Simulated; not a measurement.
**Single-point calculation, with input and output: ZnS**

System: ZnS (2 atoms in the cell).
Method: DFT PBE, scalar-relativistic, plane waves, PAW, no spin polarisation.

The structure derives from a Materials Project entry. Figures and captions count atoms from 1; the log counts them from 0 in places.

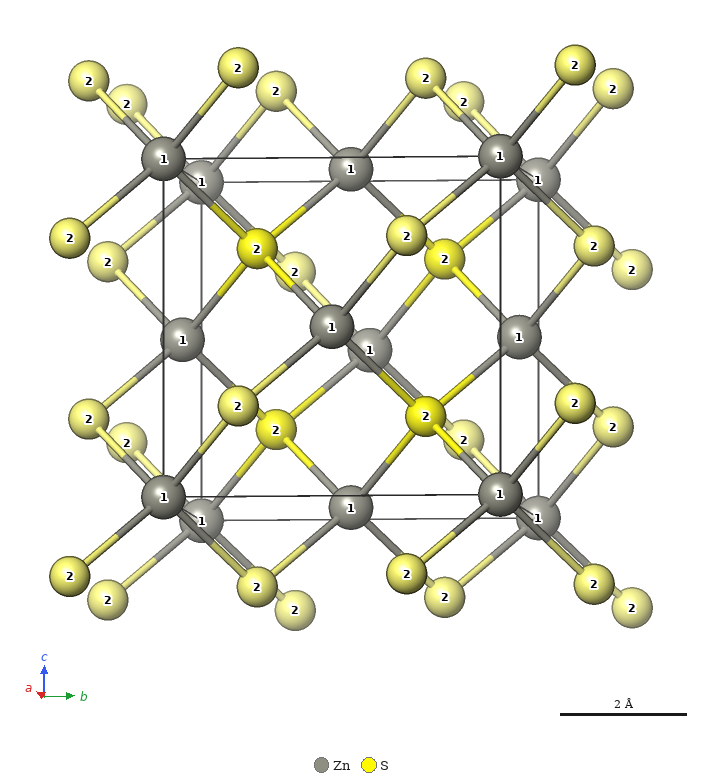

Figure 1. The structure (ball-and-stick view of the cell 4 times as large as that of the calculation, set on its symmetry axes, seen at an oblique angle; neighbours outside the cell are drawn fainter; atoms are numbered from 1 in the order of the input).

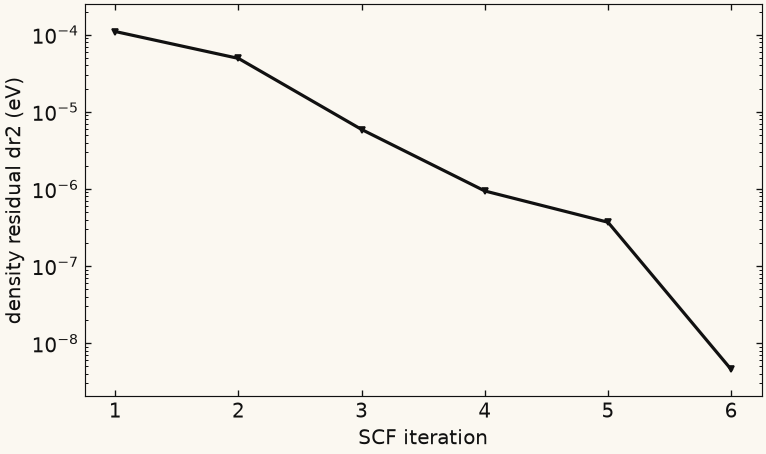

Figure 2. Convergence of the self-consistent field: density residual dr2 against the SCF iteration. The residual falls at every step.

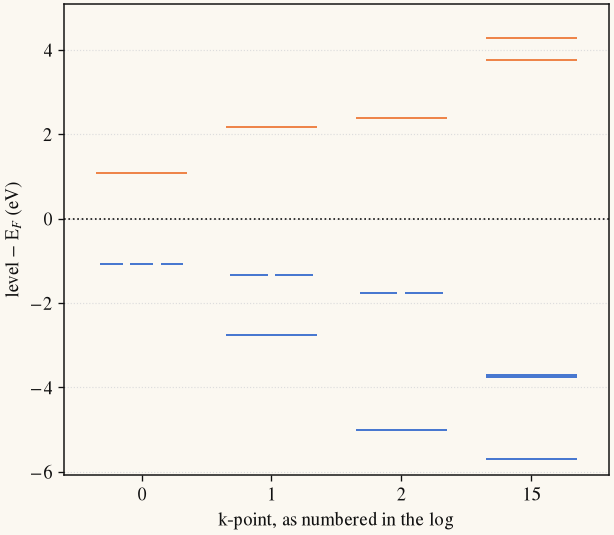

Figure 3. Kohn–Sham levels near the Fermi level (dotted) at the few k-points that the log prints; levels within 0.02 eV of each other stand side by side. Among these points the highest filled and lowest empty levels are 2.15 eV apart, which is the gap on the mesh.

The input that produced these results follows, with the program's output.

**Input**
```yaml
crystal:
  lattice:
    - [0.0, 2.69368288, 2.69368288]
    - [2.69368288, 0.0, 2.69368288]
    - [2.69368288, 2.69368288, 0.0]
  atoms:
    - { symbol: Zn, position: [0.0, 0.0, 0.0] }
    - { symbol: S, position: [0.75, 0.75, 0.75] }
basis:
  ecutwfc: 420
kpoints:
  mp_grid: { grid: [6, 6, 6] }
hamiltonian:
  xc: pbe
scf:
  occupations: { method: gaussian, width: 0.1 }
output:
  forces: true
  stress: true
  eigenvalues: true
```

Run as:
```bash
dft run input.yaml --threads 4 --pin off --max-ram 10240MiB --backend cpu --events-out ev --progress --plain --runs-dir out
```

**Log**
```
Engine: dft, aarch64-unknown-linux-gnu
Pseudopotentials: kind: paw
Pseudopotential: Zn, paw, valence charge 12, recommended cutoff 420 eV (normal), Zn.paw
Pseudopotential: S, paw, valence charge 6, recommended cutoff 420 eV (normal), S.paw
Functional definition: PBE
  parameter kappa = 0.804
  parameter beta = 0.06672455060314922
  exchange = pbe_x(kappa = kappa, mu = beta*pi^2/3)
  correlation = pbe_c(beta = beta)
Crystal: 2 atoms, lattice volume = 39.090 Å³
Basis set: ecut = 420 eV, 749 PW (Γ), exchange–correlation on 54×54×54 points (8 copies of the dense FFT grid, shifted against one another)
Bands: 13, of which v1, the nominal top of the filled ones, is band 9 counted from 1 (8 counted from 0)
Symmetry: 24 space group operations
Space group: F-43m (ITA 216), of the structure as read, at distance tolerance 3.4e-5 Å
k-points: 16 of 216 (time reversal used)
Non-local potential: Zn, projectors of the file, l = 0: 2, l = 1: 2, l = 2: 3, l = 3: 1
Non-local potential: S, projectors of the file, l = 0: 2, l = 1: 2, l = 2: 2
PAW form: soft (Blöchl's): semilocal exchange-correlation on the pseudo side does not see the compensation charge
PAW one-centre angular grid: Zn, 590 points (default); XC on 64 Gauss nodes
PAW one-centre angular grid: S, 110 points (default); XC on 64 Gauss nodes
Initial density: superposition of atomic densities (neutral atoms: chi_scale 0, normalization atom), corrected by the library's trained network
Initial wavefunctions: pseudopotential atomic-orbital guess
Functional: x = pbe(κ = 0.804, μ = 0.2195149727645171), c = pbe(β = 0.06672455060314922)
SCF iter   1: F=—  HF=-4222.722294 eV  |F-HF|=—  |Δ(HF+E_count)|=         —  Δρ=5.06e-4  dr2=1.10e-4  ethr=1.77e-3  ⟨swp⟩=5.1  Hψ=1206  notcnv=0
preconditioner: auto → none  [insulator: Δε(μ)=2.142 eV  Ē_g=12.248 eV  σ=0.100 eV  W_gap=1.00  n_scr=14 (ndim 8)  ℏωp=25.2 eV  f_vac=0.025  D(μ)=0.00/eV (n_scr^D=0)  ε∞_Penn≈5.2]
SCF iter   2: F=—  HF=-4222.722539 eV  |F-HF|=—  |Δ(HF+E_count)|=   2.45e-4  Δρ=5.16e-4  dr2=4.93e-5  ethr=6.12e-7  ⟨swp⟩=3.1  Hψ=549  notcnv=0
SCF iter   3: F=—  HF=-4222.722569 eV  |F-HF|=—  |Δ(HF+E_count)|=   3.04e-5  Δρ=1.45e-4  dr2=5.90e-6  ethr=2.74e-7  ⟨swp⟩=2.0  Hψ=336  notcnv=0
SCF iter   4: F=—  HF=-4222.722580 eV  |F-HF|=—  |Δ(HF+E_count)|=   1.06e-5  Δρ=5.87e-5  dr2=9.41e-7  ethr=3.28e-8  ⟨swp⟩=2.0  Hψ=337  notcnv=0
SCF iter   5: F=—  HF=-4222.722582 eV  |F-HF|=—  |Δ(HF+E_count)|=   1.81e-6  Δρ=3.73e-5  dr2=3.70e-7  ethr=5.23e-9  ⟨swp⟩=2.0  Hψ=352  notcnv=0
SCF iter   6: F=-4222.722582 eV  HF=-4222.722582 eV  |F-HF|=1.58e-8  |Δ(HF+E_count)|=   6.84e-7  Δρ=4.70e-6  dr2=4.56e-9  ethr=5.56e-10  ⟨swp⟩=2.8  Hψ=819  notcnv=0
SCF 1 converged in 6 iterations: F = -4222.722582 eV  dr2 = 4.56e-9
  greatest PAW one-centre occupation: 0.983 electrons in one spin orbital (limit 2), on the Zn atom at site 0 (counted from 0), in its partial waves of l = 2
SCF converged after 6 iterations
Free energy (F): -4222.722582 eV
Harris-Foulkes:  -4222.722582 eV  (|F-HF|=1.58e-8)
Internal energy: -4222.722582 eV  (E = F + TS)
E sigma→0 (E₀):  -4222.722582 eV
Fermi energy:    6.987057 eV
--- Per-component energies (eV) ---
  E_band       = 6.733952
  E_kinetic    = 238.633641
  E_local      = -2034.899618  (includes V_loc(G=0)·N_el)
  E_nonlocal   = 642.649079
  E_hartree    = 851.117565
  E_xc         = -234.570733
  E_vxc        = -139.780308  (∫ρ·V_xc dr)
  E_paw        = -2428.402869  (= ΣΔE_a)
  E_vpaw       = -402.104615  (= ΣTr[D̂ρ^β])
  E_aug_tail   = -0.000371  (compensation charges beyond the density's cutoff)
  E_ewald      = -1257.249276
  E_smearing   = -0.000000  (= −TS)
  E_closure    = -0.000000  (closes the sum)
  Σ components = -4222.722582   (vs F -4222.722582, Δ=0.00e0)
--- Forces (eV/Å), atoms counted from 1 ---
  atom   1  Zn    -0.00000000     0.00000000     0.00000000
  atom   2  S      0.00000000    -0.00000000     0.00000000
  max |Σ_I F_I| component: 5.55e-17 eV/Å
--- Stress (GPa, compression-positive) ---
        2.339057      -0.000000      -0.000000
        0.000000       2.339057       0.000000
       -0.000000       0.000000       2.339057
  P = ⅓ Tr σ = 2.3391 GPa (23.391 kbar)
--- Band table (eV; the first three rows and the last of 16) ---
  k-point 0: bands = ["-7.2978", "-0.4637", "-0.4637", "-0.4637", "0.0476", "0.0476", "5.9102", "5.9102", "5.9102", "8.0588", "12.2709", "12.2709", "12.2709"]
  k-point 1: bands = ["-7.0918", "-0.4580", "-0.4277", "-0.4277", "0.0456", "0.0456", "4.2168", "5.6600", "5.6600", "9.1634", "12.2697", "12.6749", "12.6749"]
  k-point 2: bands = ["-6.6237", "-0.3677", "-0.3677", "-0.3029", "0.0596", "0.0596", "1.9883", "5.2253", "5.2253", "9.3624", "12.9200", "12.9200", "13.7605"]
  k-point 15: bands = ["-6.0289", "-0.3746", "-0.1622", "-0.0737", "0.0707", "0.4095", "1.2880", "3.2433", "3.2778", "10.7375", "11.2653", "14.9154", "14.9311"]
```

**Results in brief**

- outcome: converged
- space group (tolerance 0.01 Å): F-43m (216)
- electrons treated: 18
- free energy: −4222.7226 eV
- Fermi energy: 6.987 eV
- gap on the k-point mesh: 2.15 eV
- pressure: 2.34 GPa
- largest force (length of the vector): under 0.001 eV/Å
- hardware: 4 threads of Arm Neoverse V1, 24 GiB of memory available, shared host
- peak memory: 0.29 GiB

Timing: the PBE single point behind this (2 atoms in its input) took 0.44 s of wall time on 4 threads of Arm Neoverse V1. The machine was shared, so the time is rough. The program was a development build.
